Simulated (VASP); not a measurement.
# HoSb: magnetic orders

Is HoSb a ferromagnet or an antiferromagnet at this level? The start is a cell from a database of measured crystal structures.

Method: PBE, DFT+U (Ho f 6 eV), spin-polarised, from parallel moments; plane waves and PAW (Ho, Sb), in the first sound run; inputs show where later runs differ, in VASP 6.6.1.

## Step 1: Starting point

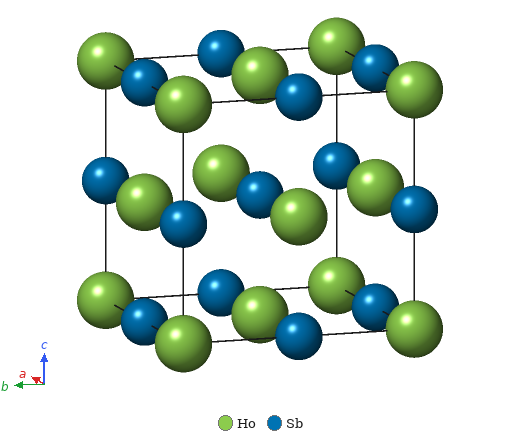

The cell as given, from a free direction (holmium green, antimony blue). This picture shows the conventional cell, with its axes. Some periodic images of atoms are drawn too.

## Step 2: Magnetic order, 2 atoms, start order ferro

Each run starts from other signs of the moments at the same geometry and cutoff; gentle mixing helps it keep them. Any wave vector in a name is a fraction of the reciprocal vectors of the first cell as typed.

The input, INCAR:

```
SYSTEM = HoSb
PREC = Accurate
ENCUT = 420
EDIFF = 1E-06
NELM = 150
ISMEAR = -1
SIGMA = 0.15
LREAL = .FALSE.
ALGO = Normal
GGA = PE
NBANDS = 20
ISPIN = 2
MAGMOM = 4 0
LDAU = .TRUE.
LDAUTYPE = 2
LDAUL = 3 -1
LDAUU = 6 0
LDAUJ = 0 0
LDAUPRINT = 1
LASPH = .TRUE.
LMAXMIX = 6
AMIX = 0.2
BMIX = 1E-04
AMIX_MAG = 0.8
BMIX_MAG = 1E-04
LORBIT = 11
LWAVE = .FALSE.
LCHARG = .TRUE.
KPAR = 4
```

The input, POSCAR:

```
HoSb
1.0
    0.0000000000      3.0650000000      3.0650000000
    3.0650000000      0.0000000000      3.0650000000
    3.0650000000      3.0650000000      0.0000000000
Ho Sb
1 1
Direct
    0.0000000000      0.0000000000      0.0000000000
    0.5000000000      0.5000000000      0.5000000000
```

The input, KPOINTS:

```
Automatic mesh
0
Gamma
10 10 10
0 0 0
```

The projector-augmented-wave data sets are Ho and Sb (PBE family, release 64).

Started as:

```
$ mpirun -np 4 vasp_std
```

The program printed:

```text
[banner, memory and clock lines left out]
running    4 mpi-ranks, on    1 nodes
 distrk:  each k-point on    1 cores,    4 groups
 distr:  one band on    1 cores,    1 groups

 POSCAR found type information on POSCAR HoSb
 POSCAR found :  2 types and       2 ions
 LDA part: xc-table for (Slater+PW92), standard interpolation
 POSCAR, INCAR and KPOINTS ok, starting setup
 FFT: planning ... GRIDC
 FFT: planning ... GRID_SOFT
 FFT: planning ... GRID
 WAVECAR not read
 entering main loop
       N       E                     dE             d eps       ncg     rms          rms(c)
DAV:   1     0.142803957821E+03    0.14280E+03   -0.85505E+03  4776   0.517E+03
DAV:   2     0.172340074134E+02   -0.12557E+03   -0.11793E+03  4872   0.448E+02
DAV:   3    -0.351126968880E+01   -0.20745E+02   -0.20048E+02  5100   0.113E+02
DAV:   4    -0.601849658235E+01   -0.25072E+01   -0.24812E+01  7172   0.298E+01
DAV:   5    -0.617899777514E+01   -0.16050E+00   -0.16038E+00  6068   0.960E+00    0.308E+01
DAV:   6    -0.712122558276E+01   -0.94223E+00   -0.24820E+00  4836   0.700E+01    0.259E+01
DAV:   7    -0.725700644059E+01   -0.13578E+00   -0.18252E+00  5084   0.306E+01    0.226E+01
DAV:   8    -0.876723752382E+01   -0.15102E+01   -0.32625E+00  5604   0.557E+01    0.213E+01
DAV:   9    -0.982610583913E+01   -0.10589E+01   -0.68482E-01  7008   0.198E+01    0.201E+01
DAV:  10    -0.947576118725E+01    0.35034E+00   -0.12538E-01  5976   0.123E+01    0.185E+01
DAV:  11    -0.947194639569E+01    0.38148E-02   -0.79443E-02  6440   0.594E+00    0.163E+01
DAV:  12    -0.980713699779E+01   -0.33519E+00   -0.88345E-02  4792   0.121E+01    0.314E+01
DAV:  13    -0.104986669389E+02   -0.69153E+00   -0.14857E-01  5692   0.126E+01    0.143E+01
DAV:  14    -0.109929245722E+02   -0.49426E+00   -0.44690E-02  6052   0.645E+00    0.700E+00
DAV:  15    -0.111985428391E+02   -0.20562E+00   -0.18470E-02  6024   0.385E+00    0.545E+00
DAV:  16    -0.112931027234E+02   -0.94560E-01   -0.32713E-02  4920   0.507E+00    0.391E+00
DAV:  17    -0.113168099337E+02   -0.23707E-01   -0.74254E-03  6288   0.102E+00    0.212E+00
DAV:  18    -0.113256740055E+02   -0.88641E-02   -0.80830E-03  4848   0.249E+00    0.182E+00
DAV:  19    -0.113343855835E+02   -0.87116E-02   -0.58083E-03  5140   0.136E+00    0.101E+00
DAV:  20    -0.113387298710E+02   -0.43443E-02   -0.56756E-03  4932   0.192E+00    0.116E+00
DAV:  21    -0.113346639402E+02    0.40659E-02   -0.61953E-03  5636   0.208E+00    0.124E+00
DAV:  22    -0.113320904406E+02    0.25735E-02   -0.34019E-03  6616   0.134E+00    0.813E-01
DAV:  23    -0.113326183144E+02   -0.52787E-03   -0.32909E-03  5084   0.151E+00    0.103E+00
DAV:  24    -0.113325996306E+02    0.18684E-04   -0.57006E-03  7028   0.895E-01    0.395E-01
DAV:  25    -0.113327819446E+02   -0.18231E-03   -0.41226E-04  6288   0.184E-01    0.302E-01
DAV:  26    -0.113327897789E+02   -0.78343E-05   -0.51534E-05  6184   0.134E-01    0.206E-01
DAV:  27    -0.113334565100E+02   -0.66673E-03   -0.18866E-03  5080   0.121E+00    0.273E-01
DAV:  28    -0.113335698022E+02   -0.11329E-03   -0.72518E-04  7008   0.573E-01    0.294E-01
DAV:  29    -0.113334923031E+02    0.77499E-04   -0.23399E-04  5756   0.351E-01    0.269E-01
DAV:  30    -0.113334806375E+02    0.11666E-04   -0.20601E-05  6244   0.325E-02    0.212E-01
DAV:  31    -0.113334921801E+02   -0.11543E-04   -0.10651E-05  4924   0.821E-02    0.100E-01
DAV:  32    -0.113335316126E+02   -0.39432E-04   -0.15314E-04  5188   0.362E-01    0.531E-02
DAV:  33    -0.113335416820E+02   -0.10069E-04   -0.43494E-05  7284   0.922E-02    0.829E-02
DAV:  34    -0.113335423466E+02   -0.66467E-06   -0.97994E-06  5620   0.807E-02
   1 F= -.11333542E+02 E0= -.11284372E+02  d E =-.983410E-01  mag=     3.8823
```

Elapsed: 50 s, on 4 MPI ranks of AMD EPYC 9R45, shared host; peak memory 0.91 GiB.

The logs omit lines about the potential files and the build; timing stands in the text.

OUTCAR, selected parts (step 2):

```text
ion  position               nearest neighbor table
   1  0.000  0.000  0.000-   2 3.06   2 3.06   2 3.06   2 3.06   2 3.06   2 3.06
   2  0.500  0.500  0.500-   1 3.06   1 3.06   1 3.06   1 3.06   1 3.06   1 3.06

  LATTYP: Found a face centered cubic cell.
 ALAT       =     6.1300000000

 Subroutine GETGRP returns: Found 48 space group operations
 (whereof 48 operations were pure point group operations)

The static configuration has the point symmetry O_h .

 Found     47 irreducible k-points:

   k-points           NKPTS =     47   k-points in BZ     NKDIM =     47   number of bands    NBANDS=     20

   dimension x,y,z NGX =    30 NGY =   30 NGZ =   30
   dimension x,y,z NGXF=    60 NGYF=   60 NGZF=   60

   ENCUT  =  420.0 eV  30.87 Ry    5.56 a.u.   7.24  7.24  7.24*2*pi/ulx,y,z

   NELECT =      26.0000    total number of electrons

 k-points in reciprocal lattice and weights: Automatic mesh
   0.00000000  0.00000000  0.00000000       0.001
   0.10000000  0.00000000  0.00000000       0.008
   0.20000000  0.00000000  0.00000000       0.008
   0.30000000  0.00000000  0.00000000       0.008
   0.40000000  0.00000000  0.00000000       0.008
   0.50000000  0.00000000  0.00000000       0.004
   0.10000000  0.10000000  0.00000000       0.006
   0.20000000  0.10000000  0.00000000       0.024
   0.30000000  0.10000000  0.00000000       0.024
[...]
-0.30000000  0.40000000  0.20000000       0.024
  -0.30000000  0.50000000  0.20000000       0.012

atom =   1  type =  1  l = 3

 onsite density matrix

spin component  1

  0.9932 -0.0000 -0.0005 -0.0000  0.0000  0.0000 -0.0000
 -0.0000  0.9941  0.0000  0.0000  0.0000 -0.0000  0.0000
 -0.0005  0.0000  0.9935  0.0000 -0.0000  0.0000 -0.0000
 -0.0000  0.0000  0.0000  0.9929 -0.0000 -0.0000  0.0000
  0.0000  0.0000 -0.0000 -0.0000  0.9935  0.0000  0.0005
  0.0000 -0.0000  0.0000 -0.0000  0.0000  0.9938  0.0000
 -0.0000  0.0000 -0.0000  0.0000  0.0005  0.0000  0.9932

spin component  2

  0.6194  0.0000  0.4775 -0.0000 -0.0000  0.0000 -0.0000
  0.0000  0.1423 -0.0000 -0.0000 -0.0000 -0.0000 -0.0000
  0.4775 -0.0000  0.3728  0.0000  0.0000  0.0000  0.0000
 -0.0000 -0.0000  0.0000  0.9893 -0.0000  0.0000  0.0000
 -0.0000 -0.0000  0.0000 -0.0000  0.3728 -0.0000 -0.4775
  0.0000 -0.0000  0.0000  0.0000 -0.0000  0.0029 -0.0000
 -0.0000 -0.0000  0.0000  0.0000 -0.4775 -0.0000  0.6194

 occupancies and eigenvectors

  o =  0.0029  v =  0.0000  0.0000  0.0000  0.0000  0.0000  0.0000  0.0000  0.0001  0.0000 -0.0001 -0.0000  0.7906 -0.0027  0.6124      0.0000  0.0000  0.0000  0.0000  0.0000  0.0000  0.0000  0.0000  0.0000  0.0000  0.0000  0.0000  0.0000  0.0000
  o =  0.0029  v =  0.0000  0.0000  0.0000  0.0000  0.0000  0.0000  0.0000 -0.6124  0.0000  0.7906 -0.0000  0.0001 -0.0000  0.0001      0.0000  0.0000  0.0000  0.0000  0.0000  0.0000  0.0000  0.0000  0.0000  0.0000  0.0000  0.0000  0.0000  0.0000
  o =  0.0029  v =  0.0000  0.0000  0.0000  0.0000  0.0000  0.0000  0.0000  0.0000 -0.0000 -0.0000  0.0000 -0.0022 -1.0000 -0.0017      0.0000  0.0000  0.0000  0.0000  0.0000  0.0000  0.0000  0.0000  0.0000  0.0000  0.0000  0.0000  0.0000  0.0000
  o =  0.1423  v =  0.0000  0.0000  0.0000  0.0000  0.0000  0.0000  0.0000  0.0000  1.0000 -0.0000  0.0000 -0.0000 -0.0000  0.0000      0.0000  0.0000  0.0000  0.0000  0.0000  0.0000  0.0000  0.0000  0.0000  0.0000  0.0000  0.0000  0.0000  0.0000
  o =  0.9893  v =  0.0000  0.0000  0.0000  0.0000  0.0000  0.0000  0.0000  0.0000  0.0000  0.0000  0.0544  0.6115 -0.0000 -0.7894      0.0000  0.0000  0.0000  0.0000  0.0000  0.0000  0.0000  0.0000  0.0000  0.0000  0.0000  0.0000  0.0000  0.0000
  o =  0.9893  v =  0.0000  0.0000  0.0000  0.0000  0.0000  0.0000  0.0000  0.7906 -0.0000  0.6124 -0.0000  0.0000  0.0000 -0.0000      0.0000  0.0000  0.0000  0.0000  0.0000  0.0000  0.0000  0.0000  0.0000  0.0000  0.0000  0.0000  0.0000  0.0000
  o =  0.9893  v =  0.0000  0.0000  0.0000  0.0000  0.0000  0.0000  0.0000 -0.0000  0.0000 -0.0000 -0.9985  0.0333  0.0000 -0.0430      0.0000  0.0000  0.0000  0.0000  0.0000  0.0000  0.0000  0.0000  0.0000  0.0000  0.0000  0.0000  0.0000  0.0000
  o =  0.9929  v =  0.0005 -0.0000  0.0004  0.9937 -0.0688  0.0000  0.0888  0.0000  0.0000  0.0000  0.0000  0.0000  0.0000  0.0000      0.0000  0.0000  0.0000  0.0000  0.0000  0.0000  0.0000  0.0000  0.0000  0.0000  0.0000  0.0000  0.0000  0.0000
  o =  0.9929  v = -0.0007  0.0000 -0.0005  0.1123  0.6085  0.0000 -0.7856  0.0000  0.0000  0.0000  0.0000  0.0000  0.0000  0.0000      0.0000  0.0000  0.0000  0.0000  0.0000  0.0000  0.0000  0.0000  0.0000  0.0000  0.0000  0.0000  0.0000  0.0000
  o =  0.9929  v =  0.7906 -0.0000  0.6124 -0.0005  0.0006  0.0000 -0.0007  0.0000  0.0000  0.0000  0.0000  0.0000  0.0000  0.0000      0.0000  0.0000  0.0000  0.0000  0.0000  0.0000  0.0000  0.0000  0.0000  0.0000  0.0000  0.0000  0.0000  0.0000
  o =  0.9938  v =  0.0000  0.0000 -0.0000  0.0000 -0.7905 -0.0144 -0.6123  0.0000  0.0000  0.0000  0.0000  0.0000  0.0000  0.0000      0.0000  0.0000  0.0000  0.0000  0.0000  0.0000  0.0000  0.0000  0.0000  0.0000  0.0000  0.0000  0.0000  0.0000
  o =  0.9938  v =  0.6124 -0.0000 -0.7906 -0.0000  0.0000 -0.0000  0.0000  0.0000  0.0000  0.0000  0.0000  0.0000  0.0000  0.0000      0.0000  0.0000  0.0000  0.0000  0.0000  0.0000  0.0000  0.0000  0.0000  0.0000  0.0000  0.0000  0.0000  0.0000
  o =  0.9938  v =  0.0000 -0.0000  0.0000  0.0000  0.0114 -0.9999  0.0088  0.0000  0.0000  0.0000  0.0000  0.0000  0.0000  0.0000      0.0000  0.0000  0.0000  0.0000  0.0000  0.0000  0.0000  0.0000  0.0000  0.0000  0.0000  0.0000  0.0000  0.0000
  o =  0.9941  v =  0.0000  1.0000 -0.0000  0.0000  0.0000 -0.0000  0.0000  0.0000  0.0000  0.0000  0.0000  0.0000  0.0000  0.0000      0.0000  0.0000  0.0000  0.0000  0.0000  0.0000  0.0000  0.0000  0.0000  0.0000  0.0000  0.0000  0.0000  0.0000

 average (electrostatic) potential at core
       1 -38.0728       2 -86.7176

 E-fermi :   4.7093

 spin component 1
 k-point     1 :       0.0000    0.0000    0.0000
  band No.  band energies     occupation
    ...
      8      -3.0474      1.00000
      9      -3.0474      1.00000
     10      -1.9407      1.00000
     11      -1.9407      1.00000
     12      -1.9407      1.00000
     13       5.8599      0.00047
     14       5.8599      0.00047
     15       5.8599      0.00047
     16       6.1344      0.00007
     17       6.1344      0.00007
    ...

 k-point     2 :       0.1000    0.0000    0.0000
  band No.  band energies     occupation
    ...
      8      -3.0489      1.00000
      9      -3.0473      1.00000
     10      -1.9390      1.00000
     11      -1.9376      1.00000
     12      -1.9376      1.00000
     13       4.7172      0.48699
     14       5.1538      0.04912
     15       5.1538      0.04912
     16       6.3642      0.00002
     17       6.3642      0.00002
    ...

 k-point     3 :       0.2000    0.0000    0.0000
  band No.  band energies     occupation
    ...
     11      -1.9297      1.00000
     12      -1.9297      1.00000
     13       3.2640      0.99993
     14       4.3350      0.92382
     15       4.3350      0.92381
     16       6.7324      0.00000
     17       6.7324      0.00000
     18       6.7724      0.00000
     19       9.0955      0.00000
     20       9.0955      0.00000

 k-point     4 :       0.3000    0.0000    0.0000
  band No.  band energies     occupation
    ...
     11      -1.9192      1.00000
     12      -1.9118      1.00000
     13       1.9366      1.00000
     14       3.7108      0.99872
     15       3.7108      0.99872
     16       7.0421      0.00000
     17       7.2750      0.00000
     18       7.2750      0.00000
     19      10.4427      0.00000
     20      10.4427      0.00000

 k-point     5 :       0.4000    0.0000    0.0000
  band No.  band energies     occupation
    ...
     11      -1.9102      1.00000
     12      -1.8671      1.00000
     13       0.9206      1.00000
     14       3.3248      0.99990
     15       3.3248      0.99990
     16       7.5553      0.00000
     17       7.8763      0.00000
     18       7.8763      0.00000
     19       9.4839      0.00000
     20      11.3100      0.00000

 k-point     6 :       0.5000    0.0000    0.0000
  band No.  band energies     occupation
    ...
     11      -1.9069      1.00000
     12      -1.8297      1.00000
     13       0.5037      1.00000
     14       3.1943      0.99996
     15       3.1943      0.99996
     16       8.1897      0.00000
     17       8.1897      0.00000
     18       8.2851      0.00000
     19       8.4629      0.00000
     20      11.2460      0.00000

  Total        0.9027487      0.9027487      0.9027487      0.0000000      0.0000000      0.0000000
  in kB       25.1163217     25.1163217     25.1163217      0.0000000      0.0000000      0.0000000
  external PRESSURE =      25.1163217 kB  Pullay stress =       0.0000000 kB

  energy-cutoff  :      420.00
  volume of cell :       57.59
      direct lattice vectors                 reciprocal lattice vectors
     0.000000000  3.065000000  3.065000000    -0.163132137  0.163132137  0.163132137
     3.065000000  0.000000000  3.065000000     0.163132137 -0.163132137  0.163132137
     3.065000000  3.065000000  0.000000000     0.163132137  0.163132137 -0.163132137

 POSITION                                       TOTAL-FORCE (eV/Angst)
 -----------------------------------------------------------------------------------
      0.00000      0.00000      0.00000         0.000000      0.000000     -0.000000
      3.06500      3.06500      3.06500        -0.000000     -0.000000      0.000000
 -----------------------------------------------------------------------------------
    total drift:                               -0.000000     -0.000000     -0.000000

  FREE ENERGIE OF THE ION-ELECTRON SYSTEM (eV)
  ---------------------------------------------------
  free  energy   TOTEN  =       -11.3335423466 eV

  energy  without entropy=      -11.2352013101  energy(sigma->0) =      -11.28437183

 total charge
# of ion       s       p       d       f       tot
--------------------------------------------------
    1        2.065   5.738   0.524  10.066  18.392
    2        1.118   1.454   0.014   0.000   2.587
--------------------------------------------------
tot          3.183   7.192   0.538  10.066  20.978

 magnetization (x)
# of ion       s       p       d       f       tot
--------------------------------------------------
    1        0.003  -0.031   0.025   3.834   3.831
    2       -0.003  -0.013   0.000   0.000  -0.015
--------------------------------------------------
tot         -0.000  -0.044   0.026   3.834   3.816

[... 6 further parts left out ...]
```

The cell holds one magnetic atom, so no antiferromagnetic order fits into it. DFT+U on an f shell has many metastable occupations, and no search among them was made.

This step gave:

```
electronic cycles                                 : 34
electrons                                         : 26
free energy (TOTEN)                               : -11.33 eV
energy at zero smearing                           : -11.28 eV
Fermi energy                                      : 4.709 eV
moment of the cell, from the last line of the log : 3.88 μB
metallic                                          : yes
```

Spin moment in the PAW sphere by atom:

| atom | spin moment in the PAW sphere (μB) |
| --- | --- |
| Ho1 | 3.83 |
| Sb2 | -0.01 |

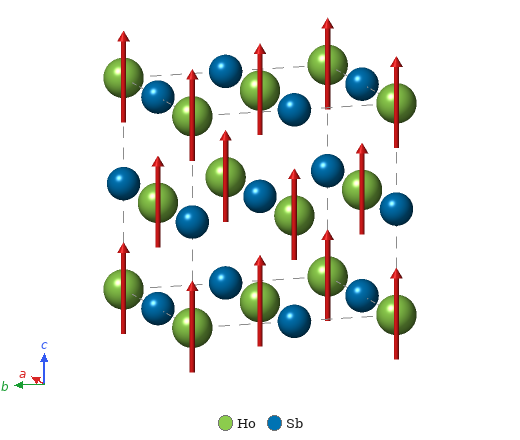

Spin moment in the PAW sphere as arrows, the longest 3.83 μB. Up and down stand for the sign. Arrows give size and sign along the axis of quantisation, drawn up and down the page. Some periodic images of atoms are drawn too.

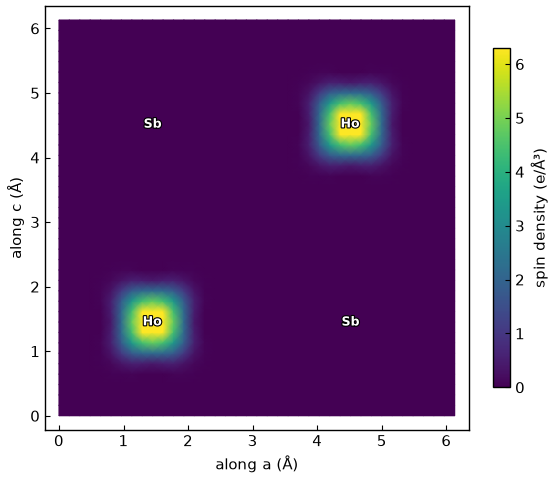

Spin density in the ac plane of the conventional cell at fractional y = 0.000, with atoms of Ho and Sb within 0.2 Å of it. The map starts off the cell's origin, so that atoms lie inside it.

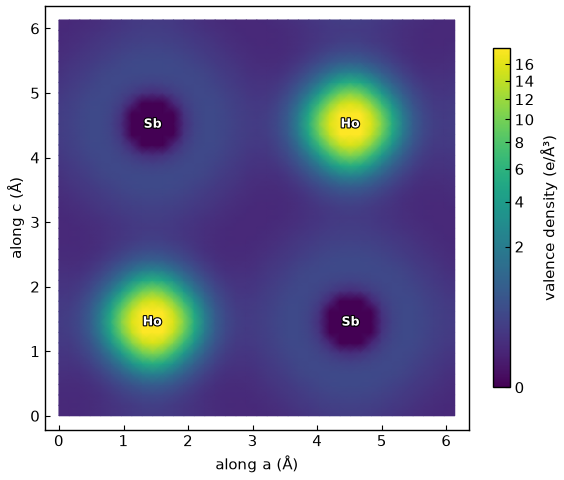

Valence density in the ac plane of the conventional cell at fractional y = 0.000, with atoms of Ho and Sb within 0.2 Å of it. It is the smooth field of the valence electrons, not physical close to the nuclei. The map starts off the cell's origin, so that atoms lie inside it. The colour scale is stretched toward low values.

The largest moment at the end is 3.83 μB, and the moments of the cell sum to 3.88 μB.

[end of part 1 of 3]

[Lines on the potential files, build, host, timing and source positions are cut from VASP's logs without a mark.]

[Logs are printed without paths, hosts, clocks, repeated set-up lines and the standing remarks that a program may print on its own settings, such as how far it seeks lower states.]

[Hosts, paths, dates, database ids (printed as entryN), source tags and the programs' standing remarks are cut or masked in the printed files.]

[Runs that stopped without an error message from VASP are left out.]

[In band tables of VASP the shares of atoms and orbitals are scaled to a sum of 1 inside the atoms' spheres.]
